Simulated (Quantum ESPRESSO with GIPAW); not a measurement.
# ¹⁵N powder pattern of Be₃N₂ at rest

Be₃N₂ in the trigonal space group R3m. The magnetic shielding tensors come from a GIPAW calculation (PBEsol, Quantum ESPRESSO), after the atoms had been relaxed in the given cell. The plot shows what one of the N sites, N(2), would give in a powder that doesn't spin, from the shielding tensor alone; couplings to other nuclei are left out, and 1.1 ppm of broadening is added. No reference line is used, so all values count from the isotropic shift.

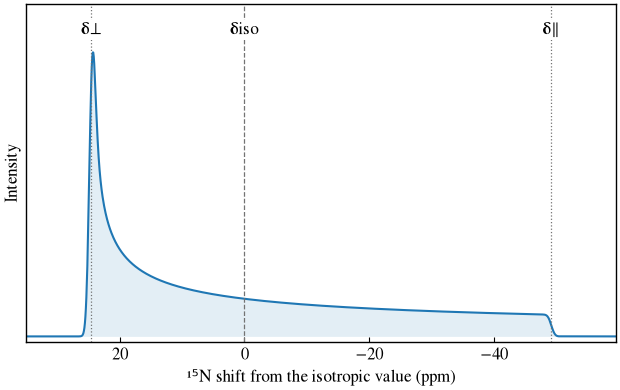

N(2) has five Be at 1.65 to 1.68 Å. Two of the three principal shifts coincide, so the pattern has one high edge at δ⊥ = 24.6 ppm, where the field lies across the unique axis, and runs out at δ∥ = −49.2 ppm, where it lies along it. Far more crystallites have the axis across the field than along it, which is why the edge at δ⊥ is the high one. The span is 73.8 ppm and the skew 1.00. Fast spinning at the magic angle would gather all this into one line at zero, the mean of the three. The structure is taken as given: this run doesn't tell whether it is the form that the compound takes at room conditions.

Wall times in the study that this comes from, which may hold more runs than are used here (PBEsol, Be3N2, 5 atoms, k-mesh 9×9×9, cutoff 55 Ry), all on 4 MPI ranks of Arm Neoverse V1, shared host:

| program | run | wall time |
| --- | --- | --- |
| Quantum ESPRESSO's pw.x | SCF | 71 s |
| Quantum ESPRESSO's gipaw.x | NMR shieldings | 6.3 min |

Each time is that of one step. Some steps read the files of earlier runs, which need not all be listed here.

[This study's Quantum ESPRESSO runs used a patched development version (8.0dev).]
